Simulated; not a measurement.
## Run report: BaTiO3, geometry relaxation (part 1 of 2)

The run: geometry relaxation of BaTiO3 (5 atoms in the cell). Method and program: DFT, PBE, plane waves, PAW, no spin polarisation.

The structure derives from an entry of the Crystallography Open Database. Figures and captions count atoms from 1; the log counts them from 0 in places.

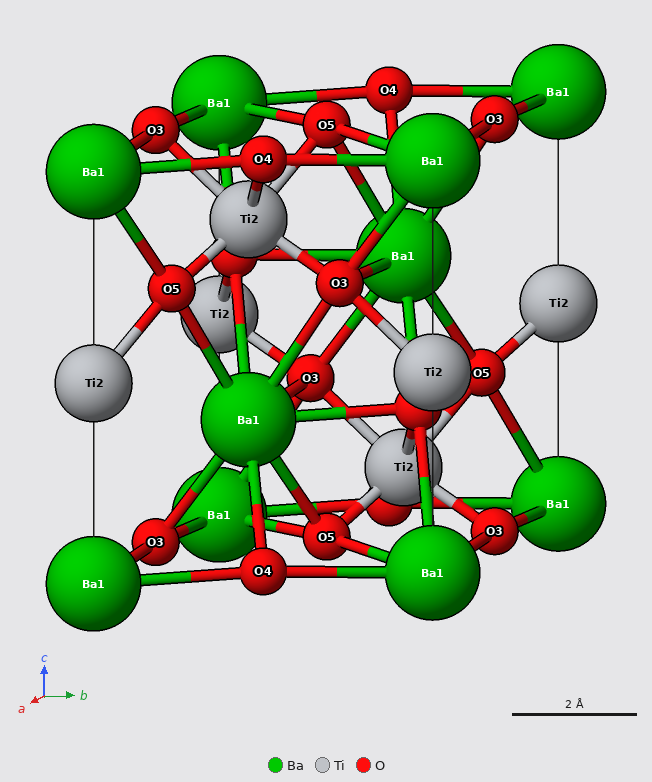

The starting structure (ball-and-stick view of the cell 3 times as large as that of the calculation, set on its symmetry axes, seen slightly off an axis; atoms are numbered from 1 in the order of the input).

Input file:
```yaml
crystal:
  lattice:
    - [2.7832873434, 1.6069316969, 2.2847049649]
    - [-2.7832873434, 1.6069316969, 2.2847049649]
    - [0.0, -3.2138633939, 2.2847049649]
  atoms:
    - { symbol: Ba, position: [-0.0036722837, -0.0036722837, -0.0036722837] }
    - { symbol: Ti, position: [0.4826265284, 0.4826265284, 0.4826265284] }
    - { symbol: O, position: [0.5119731618, 0.5119731618, 0.0162994316] }
    - { symbol: O, position: [0.0162994316, 0.5119731618, 0.5119731618] }
    - { symbol: O, position: [0.5119731618, 0.0162994316, 0.5119731618] }
basis:
  ecutwfc: 420
kpoints:
  mp_grid: { grid: [3, 3, 3] }
hamiltonian:
  xc: pbe
scf:
  occupations: { method: fixed }
output:
  forces: true
  stress: true
  eigenvalues: true
  write_density: true
  write_potential: true
  elf: true
  volumetric_format: npy
relax:
  adjacent_minimum: "off"
  f_tol: 0.01
  max_steps: 30
  cell: { stress_tol: 0.1, fix: [volume] }
```

Hardware: 1 thread of Intel Xeon @ 2.50GHz (Skylake/Cascade Lake), 189 GiB of memory available, shared host.

Launch command:
```bash
dft run input.yaml --threads 1 --pin off --max-ram 2560MiB --backend cpu --events-out ev --progress --plain --runs-dir out
```

The program's output:
```
Engine: dft, x86_64-unknown-linux-gnu
Pseudopotentials: kind: paw
Pseudopotential: Ba, paw, valence charge 10, recommended cutoff 420 eV (normal), Ba.paw
Pseudopotential: Ti, paw, valence charge 12, recommended cutoff 420 eV (normal), Ti.paw
Pseudopotential: O, paw, valence charge 6, recommended cutoff 420 eV (normal), O.paw
Functional definition: PBE
  parameter kappa = 0.804
  parameter beta = 0.06672455060314922
  exchange = pbe_x(kappa = kappa, mu = beta*pi^2/3)
  correlation = pbe_c(beta = beta)
Crystal: 5 atoms, lattice volume = 61.311 Å³
Basis set: ecut = 420 eV, 1213 PW (Γ), exchange–correlation on 54×54×54 points (8 copies of the dense FFT grid, shifted against one another)
Bands: 25, of which v1, the nominal top of the filled ones, is band 20 counted from 1 (19 counted from 0)
Symmetry: 6 space group operations
Space group: R3m (ITA 160), of the structure as read, at distance tolerance 3.9e-5 Å
k-points: 6 of 27 (time reversal used)
Non-local potential: Ba, projectors of the file, l = 0: 3, l = 1: 2, l = 2: 2, l = 3: 2
Non-local potential: Ti, projectors of the file, l = 0: 3, l = 1: 2, l = 2: 3, l = 3: 1
Non-local potential: O, projectors of the file, l = 0: 2, l = 1: 2, l = 2: 1
PAW form: soft (Blöchl's): semilocal exchange-correlation on the pseudo side does not see the compensation charge
PAW one-centre angular grid: Ba, 194 points (default); XC on 64 Gauss nodes
PAW one-centre angular grid: Ti, 590 points (default); XC on 64 Gauss nodes
PAW one-centre angular grid: O, 110 points (default); XC on 64 Gauss nodes
Initial density: superposition of atomic densities (neutral atoms: chi_scale 0, normalization atom), corrected by the library's trained network
Initial wavefunctions: pseudopotential atomic-orbital guess
Functional: x = pbe(κ = 0.804, μ = 0.2195149727645171), c = pbe(β = 0.06672455060314922)
SCF iter   1: F=—  HF=-10159.392883 eV  |F-HF|=—  |Δ(HF+E_count)|=         —  Δρ=1.45e-3  dr2=7.52e-4  ethr=1.77e-3  ⟨swp⟩=4.8  Hψ=637  notcnv=0  defer=16
preconditioner: auto → Resta (q_TF=auto, 2.541 Å⁻¹)  ε∞=5.6  [insulator: Δε(μ)=2.909 eV  Ē_g=12.455 eV  n_scr=18 (ndim 8)  ℏωp=26.8 eV  f_vac=0.000  ε∞_Penn≈5.6]
SCF iter   2: F=—  HF=-10159.393145 eV  |F-HF|=—  |Δ(HF+E_count)|=   2.62e-4  Δρ=7.00e-4  dr2=1.50e-4  ethr=1.88e-6  ⟨swp⟩=2.0  Hψ=331  notcnv=0  defer=17
SCF iter   3: F=—  HF=-10159.393308 eV  |F-HF|=—  |Δ(HF+E_count)|=   1.63e-4  Δρ=3.32e-4  dr2=6.71e-5  ethr=3.74e-7  ⟨swp⟩=2.2  Hψ=271  notcnv=0  defer=17
SCF iter   4: F=—  HF=-10159.392879 eV  |F-HF|=—  |Δ(HF+E_count)|=   4.29e-4  Δρ=1.01e-4  dr2=5.49e-6  ethr=1.68e-7  ⟨swp⟩=2.8  Hψ=282  notcnv=0  defer=12
SCF iter   5: F=—  HF=-10159.392880 eV  |F-HF|=—  |Δ(HF+E_count)|=   1.67e-7  Δρ=3.12e-5  dr2=4.29e-7  ethr=1.37e-8  ⟨swp⟩=2.3  Hψ=247  notcnv=0  defer=12
SCF iter   6: F=-10159.392880 eV  HF=-10159.392880 eV  |F-HF|=8.60e-9  |Δ(HF+E_count)|=   1.28e-7  Δρ=6.43e-6  dr2=1.78e-8  ethr=2.50e-10  ⟨swp⟩=14.3  Hψ=1333  notcnv=0
SCF 1 converged in 6 iterations: F = -10159.392880 eV  dr2 = 1.78e-8
  greatest PAW one-centre occupation: 0.999 electrons in one spin orbital (limit 2), on the Ti atom at site 1 (counted from 0), in its partial waves of l = 0
relax step   1: F+E_penalty+E_count = -10159.39287977 eV  Δ(F+E_penalty+E_count) = +0.000e0 eV  max|allowed force component| = 3.267e-1 eV/Å  Δτ_max = 0.0000 Å  P = +14.216 GPa  Ω = 61.311 Å³  fix = [volume]  reactions: volume +14.216 GPa  (6 SCF iters, dr2 threshold 1.00e-7 eV, accepted)
Initial density: handed on by an earlier stage of this run
Initial wavefunctions: those handed on with the density
iter 1 solved again at ethr=3.61e-6 eV; its pass at ethr=3.10e-3 eV (dr2=1.44e-3 eV) is discarded
SCF iter   1: F=—  HF=-10159.395746 eV  |F-HF|=—  |Δ(HF+E_count)|=         —  Δρ=1.37e-3  dr2=1.51e-3  ethr=3.61e-6  ⟨swp⟩=2.2  Hψ=598  notcnv=0  defer=12
preconditioner: auto → Resta (q_TF=auto, 2.541 Å⁻¹)  ε∞=5.6  [insulator: Δε(μ)=2.895 eV  Ē_g=12.450 eV  n_scr=18 (ndim 8)  ℏωp=26.8 eV  f_vac=0.000  ε∞_Penn≈5.6]
SCF iter   2: F=—  HF=-10159.395411 eV  |F-HF|=—  |Δ(HF+E_count)|=   3.35e-4  Δρ=7.42e-4  dr2=4.72e-4  ethr=3.61e-6  ⟨swp⟩=2.2  Hψ=226  notcnv=0  defer=17
SCF iter   3: F=—  HF=-10159.394954 eV  |F-HF|=—  |Δ(HF+E_count)|=   4.57e-4  Δρ=5.32e-4  dr2=1.76e-4  ethr=1.18e-6  ⟨swp⟩=2.0  Hψ=229  notcnv=0  defer=17
SCF iter   4: F=—  HF=-10159.394923 eV  |F-HF|=—  |Δ(HF+E_count)|=   3.11e-5  Δρ=1.24e-4  dr2=8.67e-6  ethr=4.39e-7  ⟨swp⟩=2.0  Hψ=211  notcnv=0  defer=11
SCF iter   5: F=-10159.394923 eV  HF=-10159.394923 eV  |F-HF|=2.99e-7  |Δ(HF+E_count)|=   3.90e-7  Δρ=3.34e-5  dr2=4.57e-7  ethr=1.25e-9  ⟨swp⟩=11.7  Hψ=1414  notcnv=0
SCF 2 converged in 5 iterations: F = -10159.394923 eV  dr2 = 4.57e-7
relax step   2: F+E_penalty+E_count = -10159.39492345 eV  Δ(F+E_penalty+E_count) = -2.044e-3 eV  max|allowed force component| = 3.758e-1 eV/Å  Δτ_max = 0.0170 Å  P = +13.804 GPa  Ω = 61.311 Å³  energy of the carried Pulay correction = +1.132e-14 eV  fix = [volume]  reactions: volume +13.804 GPa  (5 SCF iters, dr2 threshold 5.00e-7 eV, accepted)
iter 1 solved again at ethr=2.33e-6 eV; its pass at ethr=3.10e-3 eV (dr2=9.30e-4 eV) is discarded
SCF iter   1: F=—  HF=-10159.398394 eV  |F-HF|=—  |Δ(HF+E_count)|=         —  Δρ=1.01e-3  dr2=9.56e-4  ethr=2.33e-6  ⟨swp⟩=2.0  Hψ=553  notcnv=0  defer=17
preconditioner: auto → Resta (q_TF=auto, 2.541 Å⁻¹)  ε∞=5.7  [insulator: Δε(μ)=2.861 eV  Ē_g=12.434 eV  n_scr=18 (ndim 8)  ℏωp=26.8 eV  f_vac=0.000  ε∞_Penn≈5.7]
SCF iter   2: F=—  HF=-10159.398190 eV  |F-HF|=—  |Δ(HF+E_count)|=   2.04e-4  Δρ=5.69e-4  dr2=2.39e-4  ethr=2.33e-6  ⟨swp⟩=2.3  Hψ=218  notcnv=0  defer=17
SCF iter   3: F=—  HF=-10159.397744 eV  |F-HF|=—  |Δ(HF+E_count)|=   4.46e-4  Δρ=3.02e-4  dr2=8.34e-5  ethr=5.97e-7  ⟨swp⟩=2.0  Hψ=211  notcnv=0  defer=17
SCF iter   4: F=—  HF=-10159.397720 eV  |F-HF|=—  |Δ(HF+E_count)|=   2.33e-5  Δρ=6.21e-5  dr2=2.59e-6  ethr=2.09e-7  ⟨swp⟩=2.0  Hψ=209  notcnv=0  defer=17
SCF iter   5: F=-10159.397720 eV  HF=-10159.397720 eV  |F-HF|=4.74e-8  |Δ(HF+E_count)|=   2.28e-7  Δρ=2.00e-5  dr2=2.04e-7  ethr=1.25e-9  ⟨swp⟩=13.2  Hψ=1417  notcnv=0
SCF 3 converged in 5 iterations: F = -10159.397720 eV  dr2 = 2.04e-7
relax step   3: F+E_penalty+E_count = -10159.39772022 eV  Δ(F+E_penalty+E_count) = -2.797e-3 eV  max|allowed force component| = 2.544e-1 eV/Å  Δτ_max = 0.0072 Å  P = +13.607 GPa  Ω = 61.311 Å³  energy of the carried Pulay correction = +2.163e-16 eV  fix = [volume]  reactions: volume +13.607 GPa  (5 SCF iters, dr2 threshold 5.00e-7 eV, accepted)
iter 1 solved again at ethr=5.77e-6 eV; its pass at ethr=3.10e-3 eV (dr2=2.31e-3 eV) is discarded
SCF iter   1: F=—  HF=-10159.401071 eV  |F-HF|=—  |Δ(HF+E_count)|=         —  Δρ=1.73e-3  dr2=2.38e-3  ethr=5.77e-6  ⟨swp⟩=2.0  Hψ=553  notcnv=0  defer=17
preconditioner: auto → Resta (q_TF=auto, 2.541 Å⁻¹)  ε∞=5.7  [insulator: Δε(μ)=2.791 eV  Ē_g=12.403 eV  n_scr=18 (ndim 8)  ℏωp=26.8 eV  f_vac=0.000  ε∞_Penn≈5.7]
SCF iter   2: F=—  HF=-10159.400592 eV  |F-HF|=—  |Δ(HF+E_count)|=   4.79e-4  Δρ=9.71e-4  dr2=5.44e-4  ethr=5.77e-6  ⟨swp⟩=2.3  Hψ=221  notcnv=0  defer=17
SCF iter   3: F=—  HF=-10159.400475 eV  |F-HF|=—  |Δ(HF+E_count)|=   1.16e-4  Δρ=4.60e-4  dr2=1.69e-4  ethr=1.36e-6  ⟨swp⟩=2.0  Hψ=211  notcnv=0  defer=17
SCF iter   4: F=—  HF=-10159.399985 eV  |F-HF|=—  |Δ(HF+E_count)|=   4.90e-4  Δρ=1.02e-4  dr2=6.37e-6  ethr=4.21e-7  ⟨swp⟩=2.0  Hψ=204  notcnv=0  defer=7
SCF iter   5: F=-10159.399984 eV  HF=-10159.399984 eV  |F-HF|=4.90e-8  |Δ(HF+E_count)|=   6.85e-7  Δρ=2.85e-5  dr2=3.78e-7  ethr=1.25e-9  ⟨swp⟩=12.0  Hψ=1463  notcnv=0
SCF 4 converged in 5 iterations: F = -10159.399984 eV  dr2 = 3.78e-7
relax step   4: F+E_penalty+E_count = -10159.39998448 eV  Δ(F+E_penalty+E_count) = -2.264e-3 eV  max|allowed force component| = 6.729e-2 eV/Å  Δτ_max = 0.0112 Å  P = +13.203 GPa  Ω = 61.311 Å³  energy of the carried Pulay correction = -1.442e-16 eV  fix = [volume]  reactions: volume +13.203 GPa  (5 SCF iters, dr2 threshold 5.00e-7 eV, accepted)
iter 1 solved again at ethr=1.14e-6 eV; its pass at ethr=3.10e-3 eV (dr2=4.54e-4 eV) is discarded
SCF iter   1: F=—  HF=-10159.401104 eV  |F-HF|=—  |Δ(HF+E_count)|=         —  Δρ=9.03e-4  dr2=4.69e-4  ethr=1.14e-6  ⟨swp⟩=2.3  Hψ=580  notcnv=0  defer=16
preconditioner: auto → Resta (q_TF=auto, 2.541 Å⁻¹)  ε∞=5.7  [insulator: Δε(μ)=2.721 eV  Ē_g=12.371 eV  n_scr=18 (ndim 8)  ℏωp=26.8 eV  f_vac=0.000  ε∞_Penn≈5.7]
SCF iter   2: F=—  HF=-10159.401024 eV  |F-HF|=—  |Δ(HF+E_count)|=   8.03e-5  Δρ=5.06e-4  dr2=1.18e-4  ethr=1.14e-6  ⟨swp⟩=2.2  Hψ=220  notcnv=0  defer=17
SCF iter   3: F=—  HF=-10159.400519 eV  |F-HF|=—  |Δ(HF+E_count)|=   5.05e-4  Δρ=2.53e-4  dr2=3.17e-5  ethr=2.95e-7  ⟨swp⟩=2.0  Hψ=211  notcnv=0  defer=16
SCF iter   4: F=—  HF=-10159.400514 eV  |F-HF|=—  |Δ(HF+E_count)|=   4.96e-6  Δρ=9.88e-5  dr2=5.23e-6  ethr=7.93e-8  ⟨swp⟩=2.0  Hψ=174  notcnv=0  defer=17
SCF iter   5: F=-10159.400513 eV  HF=-10159.400513 eV  |F-HF|=9.09e-9  |Δ(HF+E_count)|=   7.65e-7  Δρ=2.01e-5  dr2=2.56e-7  ethr=7.08e-10  ⟨swp⟩=11.7  Hψ=1400  notcnv=0
SCF 5 converged in 5 iterations: F = -10159.400513 eV  dr2 = 2.56e-7
relax step   5: F+E_penalty+E_count = -10159.40051337 eV  Δ(F+E_penalty+E_count) = -5.289e-4 eV  max|allowed force component| = 3.417e-3 eV/Å  Δτ_max = 0.0061 Å  P = +13.019 GPa  Ω = 61.311 Å³  energy of the carried Pulay correction = -1.082e-16 eV  fix = [volume]  reactions: volume +13.019 GPa  (5 SCF iters, dr2 threshold 2.83e-7 eV, accepted)
Initial wavefunctions: pseudopotential atomic-orbital guess (no wavefunctions were taken with the density)
iter 1 solved again at ethr=5.56e-9 eV; its pass at ethr=3.10e-3 eV (dr2=2.22e-6 eV) is discarded
SCF iter   1: F=—  HF=-10159.401208 eV  |F-HF|=—  |Δ(HF+E_count)|=         —  Δρ=3.48e-5  dr2=4.92e-7  ethr=5.56e-9  ⟨swp⟩=3.7  Hψ=1104  notcnv=0  defer=17
preconditioner: auto → Resta (q_TF=auto, 2.541 Å⁻¹)  ε∞=5.7  [insulator: Δε(μ)=2.711 eV  Ē_g=12.361 eV  n_scr=18 (ndim 8)  ℏωp=26.8 eV  f_vac=0.000  ε∞_Penn≈5.7]
SCF iter   2: F=—  HF=-10159.400725 eV  |F-HF|=—  |Δ(HF+E_count)|=   4.83e-4  Δρ=2.68e-5  dr2=4.21e-7  ethr=1.23e-9  ⟨swp⟩=2.8  Hψ=283  notcnv=0  defer=17
SCF iter   3: F=—  HF=-10159.400725 eV  |F-HF|=—  |Δ(HF+E_count)|=   3.08e-8  Δρ=1.37e-5  dr2=7.96e-8  ethr=1.05e-9  ⟨swp⟩=2.3  Hψ=179  notcnv=0  defer=17
SCF iter   4: F=—  HF=-10159.400725 eV  |F-HF|=—  |Δ(HF+E_count)|=   2.87e-8  Δρ=5.36e-6  dr2=1.03e-8  ethr=1.99e-10  ⟨swp⟩=2.5  Hψ=257  notcnv=0  defer=17
SCF iter   5: F=—  HF=-10159.400725 eV  |F-HF|=—  |Δ(HF+E_count)|=   1.25e-9  Δρ=4.01e-6  dr2=5.71e-9  ethr=2.58e-11  ⟨swp⟩=1.3  Hψ=146  notcnv=0  defer=17
SCF iter   6: F=—  HF=-10159.400725 eV  |F-HF|=—  |Δ(HF+E_count)|=  7.06e-10  Δρ=1.27e-6  dr2=5.04e-10  ethr=1.43e-11  ⟨swp⟩=1.8  Hψ=150  notcnv=0  defer=17
SCF iter   7: F=-10159.400725 eV  HF=-10159.400725 eV  |F-HF|=7.28e-12  |Δ(HF+E_count)|=  1.07e-10  Δρ=3.16e-7  dr2=2.55e-11  ethr=1.00e-12  ⟨swp⟩=12.2  Hψ=1064  notcnv=0
SCF 6 converged in 7 iterations: F = -10159.400725 eV  dr2 = 2.55e-11
relax step   6: F+E_penalty+E_count = -10159.40072538 eV  Δ(F+E_penalty+E_count) = -2.120e-4 eV  max|allowed force component| = 3.467e-3 eV/Å  Δτ_max = 0.0000 Å  P = +13.021 GPa  Ω = 61.311 Å³  fix = [volume]  reactions: volume +13.021 GPa  stress off target by 1.30e-2 GPa on what of the cell is left free  SCF on the basis re-selected at this cell (its energy is not comparable with the rows above)  (7 SCF iters)
```

The PBE fixed-volume relaxation behind this (5 atoms in its input) took 22 s on one thread of Intel Xeon at 2.5 GHz (Skylake/Cascade Lake). The machine was shared with other jobs. The program was a development build.
